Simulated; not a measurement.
# N_O (+1) in a 72-atom cell of ZnO (P6_3mc), part 2 of 2

Aim: the structure, spin and electronic states of N_O in ZnO (P6_3mc) with charge +1. The model is a cell of 72 host atoms with 1 O taken out and 1 N put in.

Plane-wave PAW DFT, r2SCAN; relaxation and single points of a defect supercell at fixed charge in a uniform background.

So far: Starting point; Geometry, r2SCAN.

## 3. Levels and charges at this geometry

Level of this step: plane-wave PAW DFT, r2SCAN; single point of a charged defect supercell on the structure relaxed with r2SCAN; PAW set soft_1.

Defect states can disperse in a cell of this size, so the energy is taken again at a 2×2×2 shifted mesh, on the relaxed structure. This run also reports how far each state near the gap is spread, and the spin density at the nuclei.

The sampling is now a 2×2×2 shifted mesh.

Contents of qp1_M2.point/input.yaml:

```yaml
crystal:
  checkpoint: "../qp1_M2.relax.run"
  host: checkpoint
total_charge: 1
basis:
  ecutwfc: 500
  xc_grid: 2
hamiltonian:
  xc: r2scan
  pseudopotentials: { kind: paw, paw: { folder: soft_1 } }
kpoints:
  mp_grid: { grid: [2, 2, 2], shift: [0.5, 0.5, 0.5] }
magnetization:
  spin_polarized: true
  initial_magnetization: 2
  spin_locking: { lock_magnetization: hard }
scf:
  occupations: { method: fermi_dirac, width: 0.01 }
  max_iter: 100
output:
  forces: true
  eigenvalues: true
  charged_corrections:
    epsilon: [5.3, 5.3, 5.34]
    static_epsilon: [10.07, 10.07, 10.93]
    defect_position: [0.555556, 0.444444, 0.439946]
  eigenstates: { localisation: true }
  populations: true
  efg: {}
checkpoint:
  read: "../qp1_M2.relax.run"
  write: "../qp1_M2.point.run"
  compress: false
  write_wavefunctions: false
  write_every: 100000
```

Run with:

```
dft run input.yaml --threads 4 --pin off --max-ram 15073MiB --backend cpu --events-out ev --progress --plain --runs-dir out
```

Numbers of over 12 decimals in the logs are rounded to 6 here.

What it wrote:

```text
[...]
crystal.checkpoint: the structure is that of <dir>, a `relax` run, at its step 6: its result, under r2scan at a charge of 1 e; 72 atoms read, 0 with a starting moment; crystal.structure_sha256 for this input is
[...]
Crystal: 72 atoms, lattice volume = 850.248 Å³
Basis set: ecut = 500 eV, 21561 PW (Γ), exchange–correlation on 144×144×160 points (8 copies of the dense FFT grid, shifted against one another)
Bands: 396, of which v1, the nominal top of the filled ones, is band 323 counted from 1 (322 counted from 0)
Symmetry: 1 space group operations
[...]
k-points: 4 of 8 (time reversal used)
[...]
Stability of the state it starts from, as read at its close in the collinear treatment: not read, because the mixer in use, unlike msr1, does not test its closes by its own steps (another_mixer); its run was given moments
Starting moments: Σ|m| = 2 μB on 72 of 72 sites; this step starts from the density that it was given
[...]
SCF iter   1: F=—  HF=-140038.561490 eV  |F-HF|=—  |Δ(HF+E_count)|=         —  Δρ=2.27e-3 (↑6.30e-4 ↓2.27e-3)  dr2=6.69e-2  dr2_τ=7.75e-4  dr2_m=1.10e-2  M=2.000 μB ∫|m|=2.298 μB  β_m=1.20  ethr=9.43e-6  ⟨swp⟩=4.5  Hψ=21079  notcnv=0
[...]
spin=Collinear: Kerker preconditioning applied to the charge; magnetization (m = ρ↑ − ρ↓) channel mixes plain (no charge-response kernel on spin).
SCF iter   2: F=—  HF=-140038.570924 eV  |F-HF|=—  |Δ(HF+E_count)|=   9.43e-3  Δρ=2.20e-3 (↑8.04e-4 ↓2.20e-3)  dr2=1.14e-1  dr2_τ=3.01e-4  dr2_m=4.72e-3  M=2.000 μB ∫|m|=2.306 μB  β_m=1.20  ethr=9.43e-6  ⟨swp⟩=3.4  Hψ=6622  notcnv=0  κ⁻¹=1.0e0(r=1)
[...]
SCF iter  24: F=-140038.571640 eV  HF=-140038.571640 eV  |F-HF|=1.65e-8  |Δ(HF+E_count)|=   1.47e-8  Δρ=1.46e-6 (↑1.22e-6 ↓1.46e-6)  dr2=3.38e-8  dr2_τ=1.69e-10  dr2_m=6.72e-10  M=2.000 μB ∫|m|=2.299 μB  ethr=1.55e-11  ⟨swp⟩=9.1  Hψ=15698  notcnv=0
SCF 1 converged in 24 iterations: F = -140038.571640 eV  dr2 = 3.38e-8
[...]
at 1 of the mixer's solves, the last at iteration 4, it left a direction of its history that read negative out of its fit and stepped the other way along it
this state was not tested for a lower state beside it, because the mixer in use, unlike msr1, does not test its closes by its own steps (another_mixer; see scf.mixing.algorithm and scf.lower_state_search)
SCF converged after 24 iterations
Magnetization: 2.0000 μB (324.0000 up, 322.0000 down)
Absolute magnetization: 2.3157 μB (∫|ρ↑−ρ↓|, with the PAW one-centre terms)
[...]
Per-site moments (μB) at R_I (Å): [(0.00437878, 0.810476), (0.00234561, 0.811873), (0.041664, 0.807571), [... 69 left out ...]
Free energy (F): -140038.571640 eV
[...]
Internal energy: -140038.569291 eV  (E = F + TS)
E sigma→0 (E₀):  -140038.570466 eV
Entropy (-TS):   -0.002349 eV (-0.033 meV/atom)
Fermi energy:    6.923906 (↑ 7.898120, ↓ 6.923904) eV
[...]
--- Forces (eV/Å), atoms counted from 1 ---
  atom   1  Zn     0.01084578     0.02283187    -0.04914189
  atom   2  Zn     0.00044451     0.01519931    -0.00198909
  [... 27 atoms left out ...]
  atom  30  Zn     0.11339583     0.03702412    -0.00212362
  [... 1 atom left out ...]
  atom  32  O      0.00156564    -0.01490190    -0.00482426
  atom  33  Zn     0.05704230    -0.00421991     0.03870635
  [... 1 atom left out ...]
  atom  35  N     -0.22614465     0.08879917     0.07539990
  atom  36  O     -0.02097317    -0.00599235    -0.02139515
  [... 1 atom left out ...]
  atom  38  Zn     0.26776822    -0.13996374    -0.13013515
  [... 1 atom left out ...]
  atom  40  O     -0.03411025     0.03306071     0.17573618
  [... 19 atoms left out ...]
  atom  60  O      0.00674464     0.04904243    -0.03183863
  [... 1 atom left out ...]
  atom  62  Zn     0.07877141    -0.08294589     0.01019325
  [... 1 atom left out ...]
  atom  64  O      0.00101534     0.00134120    -0.05752297
  [... 8 atoms left out ...]
  max |Σ_I F_I| component: 8.15e-3 eV/Å
--- PAW observables at the nuclei: V_zz in 10²¹ V/m², potentials from the cell's mean, atoms counted from 1 ---
  [... 58 lines on atoms farther from the defect left out ...]
  atom  30  Zn V_zz =    -1.189995   η = 0.6757   by run symmetry: allowed
            electrostatic potential = -3945.226961 V   contact ρ = 169870.892159 e/Å³   contact ρ_s (e/Å³): all electrons -0.935650, valence -0.871184
  [... 2 lines on atoms farther from the defect left out ...]
  atom  32  O  V_zz =    +1.435515   η = 0.4458   by run symmetry: allowed
[...]
atom  33  Zn V_zz =    +6.236204   η = 0.1533   by run symmetry: allowed
[...]
atom  35  N  V_zz =    +5.876831   η = 0.4838   by run symmetry: allowed
[...]
atom  36  O  V_zz =    +1.699410   η = 0.1076   by run symmetry: allowed
[...]
atom  38  Zn V_zz =    +1.504181   η = 0.6771   by run symmetry: allowed
[...]
atom  40  O  V_zz =    +0.886445   η = 0.3902   by run symmetry: allowed
[...]
atom  60  O  V_zz =    +1.538648   η = 0.2535   by run symmetry: allowed
[...]
atom  62  Zn V_zz =    +0.820070   η = 0.8311   by run symmetry: allowed
[...]
atom  64  O  V_zz =    +1.143457   η = 0.4904   by run symmetry: allowed
[...]
F Makov-Payne    = n/a  (the rows are of the electrons' constant alone; dft place-levels tells what screens the charge)
[...]
--- Band table (eV; the first three rows and the last of 8) ---
[...]
[... further k-points left out ...]
--- Löwdin populations: 72 sites ---
  site symbol       q [e]    m [muB]
     0     Zn     10.5119     0.0016
     1     Zn     10.5138     0.0010
  [... 27 atoms left out ...]
    29     Zn     10.4924     0.0265
  [... 1 atom left out ...]
    31      O      7.2811     0.0711
    32     Zn     10.4872     0.0292
  [... 1 atom left out ...]
    34      N      6.2949     0.9330
    35      O      7.2821     0.0701
  [... 1 atom left out ...]
    37     Zn     10.4938     0.0239
  [... 1 atom left out ...]
    39      O      7.2887     0.0564
  [... 19 atoms left out ...]
    59      O      7.2845     0.0650
  [... 1 atom left out ...]
    61     Zn     10.4928     0.0265
  [... 1 atom left out ...]
    63      O      7.2861     0.0617
  [... 8 atoms left out ...]
  spilling = 0.009068 (of n_electrons = 646.000000)
```

Elapsed: 12 min, on 4 threads of Arm Neoverse V2, shared host; peak memory 8.3 GiB; 45 min of CPU time.

In the SCF lines HF is the Harris–Foulkes energy and dr2 the Hartree energy of the density residual, in eV; the loop may stop once dr2 is under the threshold and the program's other checks hold. Hψ counts applications of the Hamiltonian.

Under r2SCAN at a 2×2×2 shifted mesh the largest force component on this structure is 0.27 eV/Å, so it isn't at rest in these settings.

States next to the filling edge at the first k-point, on the run's own zero (eigenstates.tsv). The participation number counts the atoms that a state is spread over, of 72; bands count from 0.

```csv
spin,band,energy (eV),occupation,participation,largest share on,share
down,316,6.386,1.00,51.1,N35,0.06
down,317,6.477,1.00,54.8,O16,0.03
down,318,6.484,1.00,51.1,O31,0.04
down,319,6.578,1.00,54.3,O51,0.04
down,320,6.641,1.00,49.1,N35,0.05
down,321,6.691,1.00,18.2,N35,0.20
down,322,6.952,0.06,10.1,N35,0.27
down,323,7.173,0.00,5.6,N35,0.39
down,324,9.614,0.00,70.9,O55,0.02
down,325,10.468,0.00,59.4,O12,0.02
down,326,10.521,0.00,58.4,O39,0.03
up,318,6.439,1.00,54.3,O39,0.04
up,319,6.454,1.00,45.3,O12,0.04
up,320,6.474,1.00,60.4,O55,0.03
up,321,6.513,1.00,45.3,N35,0.08
up,322,6.612,1.00,61.1,O23,0.02
up,323,6.699,1.00,61.6,N35,0.04
up,324,9.574,0.00,71.1,O7,0.02
up,325,10.437,0.00,59.3,O12,0.02
up,326,10.469,0.00,58.7,O39,0.03
up,327,10.736,0.00,70.0,O4,0.02
up,328,11.352,0.00,57.1,O48,0.03
```

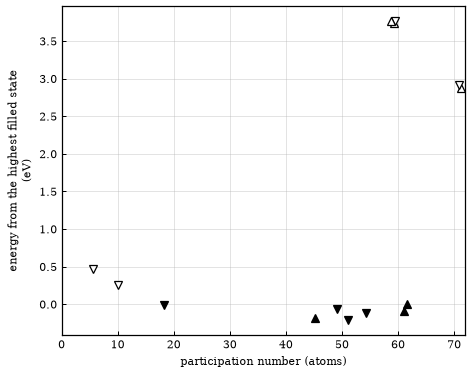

States next to the filling edge at the first k-point: energy against spread. Filled marks are occupied, open marks empty; triangles up and down are the spins.

Löwdin populations of the atoms near the centre, and their excess over far atoms of the same element, which can also hold differences between inequivalent host sites (the log counts sites from 0):

```csv
atom,distance from the centre (Å),electrons,excess
N35,0.02,6.295,-
Zn62,1.96,10.493,-0.019
Zn30,1.96,10.492,-0.020
Zn38,2.00,10.494,-0.018
Zn33,2.00,10.487,-0.025
O60,3.17,7.285,-0.021
O32,3.18,7.281,-0.024
O36,3.18,7.282,-0.023
```

The largest moments in the atoms' spheres: N35 0.65, Zn33 0.07, O32 0.06, Zn62 0.06, Zn30 0.06, O36 0.06 μB.

Isotropic hyperfine couplings from the contact spin densities (Fermi contact term with core polarisation, no dipolar part), the largest:

```csv
atom,isotope,distance from the centre (Å),contact spin density (e/Å³),A (MHz)
Zn38,67Zn,2.00,-1.07,-22.3
Zn62,67Zn,1.96,-1.03,-21.3
Zn33,67Zn,2.00,-0.940,-19.5
N35,14N,0.02,0.814,19.5
Zn30,67Zn,1.96,-0.936,-19.4
Zn22,67Zn,4.98,-0.259,-5.4
Zn14,67Zn,4.97,-0.255,-5.3
O32,17O,3.18,0.105,-4.7
Zn37,67Zn,3.25,-0.221,-4.6
Zn46,67Zn,4.98,-0.216,-4.5
```

From the caveats of place-levels on the r2SCAN run of this state at a 2×2×2 shifted mesh, each cut to its opening words:

- charge +1 (2 μB): it parts from the run at its places by a charge that spreads by about 2 Å along one vector (1.5 Å or more is wide), by its potential at epsilon [5.3, 5.3, [...]
- charge +1 (2 μB): a band-filling correction moves a carrier to the host's band edge, which changes its energy by -0.084 eV
- charge +1 (2 μB): flagged: stability check not made

## 4. Results

```yaml
charge: +1
total_moment: 2.00 μB, locked in the input
energy_gained_in_the_first_finished_relaxation_of_this_state_as_set_up: 1.10 eV, from the randomly displaced start
largest_displacement_from_the_ideal_sites: 0.04 Å
neighbours_of_n35: Zn 1.95, Zn 1.96, Zn 1.99, Zn 2.02, O 3.17, O 3.18, O 3.19, O 3.19, O 3.19, O 3.21, O 3.23, O 3.23, Zn 3.23, O 3.23 Å
move_of_n35_off_its_site: 0.02 Å
states_at_the_filling_edge: filled in part
largest_moment_in_an_atom_s_sphere: 0.65 μB on N35
```

What this shows: At charge +1 the cell relaxes by 1.10 eV from its start (a figure that depends in part on that start) in its first finished relaxation; after the last one (r2SCAN) atoms stand up to 0.04 Å from the ideal sites. place-levels (r2SCAN) holds charge +1 at 2 μB (lowest) and 0 μB (0.11 eV over the lowest), and puts (+1/0) at -0.02 eV (with band filling) above the valence top, with a gap of 1.23 eV. The energy fell by 1.097 eV from the randomly displaced start; against the sites as typed, Zn30 ends farthest off, by 0.04 Å, once the mean shift is taken out. Against a neutral run at the same places, place-levels reads the difference in charge as wide (2.05 Å where it is widest against the cell, wide from 1.46 Å); the carrier so read can be that of either run. Under r2SCAN at a 2×2×2 shifted mesh, some levels at the filling edge are filled in part, under a smearing of 0.01 eV. Under r2SCAN at a 2×2×2 shifted mesh, the place-levels run that reads this state adds a band-filling term of -0.08 eV, which it does where it finds carriers beyond a band edge of the host. Keep in mind: r2SCAN makes the gap too small and tends to spread out bound carriers; force components of up to 0.27 eV/Å remain in a run at the final settings.

[Logs are printed without paths, hosts, clocks, repeated set-up lines and the standing remarks that a program may print on its own settings, such as how far it seeks lower states.]

[Hosts, paths, dates, database ids (printed as entryN), source tags and the programs' standing remarks are cut or masked in the printed files.]

[A defect's name tells the site on which it was built; relaxed atoms can leave that site.]

[For some hosts the program warned that the k-mesh of the response run may be too coarse for force constants and the static dielectric constant; such warnings are not shown here.]
